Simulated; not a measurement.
# GeH4: geometry relaxation

System: GeH4.
Method: RKS PBE0-D4/def2-TZVP.

Figures and captions count atoms from 1; the log counts them from 0 in places.

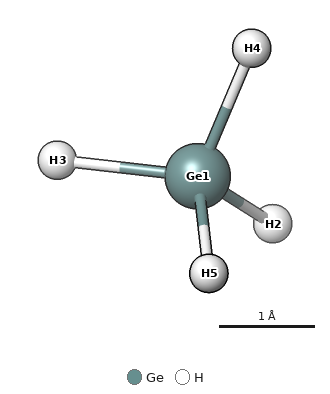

*The starting structure (ball-and-stick view, seen at a tilt; atoms are numbered from 1 in the order of the input). Sticks mark near contacts.*

Bond lengths as drawn: Ge–H 1.53 to 1.54 Å.

**Input**
```yaml
crystal:
  periodic: [false, false, false]
  atoms:
    - {symbol: Ge, position_ang: [-0.118561, -0.034752, 2.058098]}
    - {symbol: H, position_ang: [-1.273140, -0.852155, 1.465040]}
    - {symbol: H, position_ang: [0.308031, -0.645110, 3.399913]}
    - {symbol: H, position_ang: [-0.571653, 1.414945, 2.273539]}
    - {symbol: H, position_ang: [1.072209, -0.057463, 1.089063]}
basis:
  gaussian: {orbitals: def2-TZVP}
hamiltonian: {xc: pbe0, dispersion: d4}
relax: {f_tol: 0.005, max_steps: 200}
```

Hardware: 4 threads of AMD EPYC, 15 GiB of memory available, shared host.

Launched with:
```bash
dft run in.yaml --threads 4 --pin off --events-out ev --progress --plain --max-ram 9574MiB
```

**The program's output**
```
Functional definition: PBE0
  name "PBE0"
  cite "Adamo & Barone, J. Chem. Phys. 110, 6158 (1999) doi:10.1063/1.478522"
  cite "Perdew, Burke & Ernzerhof, Phys. Rev. Lett. 77, 3865 (1996) doi:10.1103/PhysRevLett.77.3865"
  parent pbe
  parameter a = 0.25
  parameter kappa = 0.804
  parameter beta = 0.06672455060314922
  exchange = (1 - a)*pbe_x(kappa = kappa, mu = beta*pi^2/3) + a*exact_x
  correlation = pbe_c(beta = beta)
577 factors; their error is unknown
mean field evaluation 1: about -56575.1726 eV, gradient 1.6e1 eV
mean field evaluation 2: about -56575.3084 eV, gradient 1.4e1 eV
mean field evaluation 4: about -56575.4193 eV, gradient 3.0e-1 eV
mean field evaluation 8: about -56575.6935 eV, gradient 1.8e-4 eV
mean field -56575.69348628 eV, -2079.1183872383 hartree, gradient 3.5e-5 eV, S^2 0.000000; 0 other end points of the search recorded, 0 dependent functions left out
the calculation of the forces begins
reference -56575.69350992 eV, -2079.1183881071 hartree; 18, 18 occupied and 54, 54 virtual orbitals, 577 factors
relax step   1: F+E_penalty+E_count = -56575.72874160 eV  Δ(F+E_penalty+E_count) = +0.000e0 eV  max|allowed force component| = 3.713e-2 eV/Å  Δτ_max = 0.0000 Å  (19 SCF iters, accepted)
these checks for a lower state are left out or cut short: starts, cluster_reference, orbital_swaps, neighbouring_geometries, increment
577 factors; their error is unknown
mean field -56575.69353186 eV, -2079.1183889135 hartree, gradient 6.7e-5 eV, S^2 0.000000; 0 other end points of the search recorded, 0 dependent functions left out
the calculation of the forces begins
reference -56575.69355550 eV, -2079.1183897822 hartree; 18, 18 occupied and 54, 54 virtual orbitals, 577 factors
relax step   2: F+E_penalty+E_count = -56575.72878722 eV  Δ(F+E_penalty+E_count) = -4.562e-5 eV  max|allowed force component| = 4.472e-3 eV/Å  Δτ_max = 0.0026 Å  (16 SCF iters, accepted)
577 factors; their error is unknown
mean field evaluation 16: about -56575.4200 eV, gradient 1.0e-1 eV
mean field -56575.69353186 eV, -2079.1183889135 hartree, gradient 6.7e-5 eV, S^2 0.000000; 1 other end points of the search recorded, 0 dependent functions left out
the calculation of the forces begins
reference -56575.69355550 eV, -2079.1183897822 hartree; 18, 18 occupied and 54, 54 virtual orbitals, 577 factors
Total energy: -56575.72881086 eV, -2079.1196853926 hartree
Atom 0 at    -0.116286    -0.034923     2.056900 Å, force     0.002069    -0.000383     0.000127 eV/Å
Atom 1 at    -1.273278    -0.851504     1.466657 Å, force    -0.000934    -0.001728    -0.002634 eV/Å
Atom 2 at     0.305741    -0.644567     3.400216 Å, force     0.002511    -0.000357    -0.001004 eV/Å
Atom 3 at    -0.572460     1.413693     2.274450 Å, force     0.000778     0.002630    -0.000962 eV/Å
Atom 4 at     1.073169    -0.057235     1.087430 Å, force    -0.004424    -0.000161     0.004472 eV/Å
Dipole moment:     0.000265    -0.000010    -0.000195 e Å
```

**Trajectory as extended XYZ (Å, eV, eV/Å), 2 frames, from step=1 to step=2**
```
5
Properties=species:S:1:pos:R:3:forces:R:3 step=1 energy=-56575.72874
Ge   -0.1186   -0.0348    2.0581    0.0371  -0.0038  -0.0140
H    -1.2731   -0.8522    1.4650   -0.0082  -0.0014   0.0032
H     0.3080   -0.6451    3.3999   -0.0097   0.0031  -0.0010
H    -0.5717    1.4149    2.2735   -0.0064   0.0011   0.0044
H     1.0722   -0.0575    1.0891   -0.0128   0.0010   0.0074
5
Properties=species:S:1:pos:R:3:forces:R:3 step=2 energy=-56575.72879
Ge   -0.1163   -0.0349    2.0569    0.0021  -0.0004   0.0001
H    -1.2733   -0.8515    1.4667   -0.0009  -0.0017  -0.0026
H     0.3057   -0.6446    3.4002    0.0025  -0.0004  -0.0010
H    -0.5725    1.4137    2.2744    0.0008   0.0026  -0.0010
H     1.0732   -0.0572    1.0874   -0.0044  -0.0002   0.0045
```

**Key numbers**

- outcome: converged
- total energy: −56575.7288 eV
- mean-field energy: −56575.6936 eV
- dispersion energy: −0.0353 eV
- SCF solution under orbital rotations: stable
- largest force (length of the vector) at the end: 0.006 eV/Å
- dipole moment: 0.00 D
- peak memory: 0.47 GiB

Timing: the PBE0-D4/def2-TZVP relaxation behind this (5 atoms in its input) took 0.45 s of wall time on 4 threads of AMD EPYC 9R45. The machine was shared with other jobs. The program was a development build.
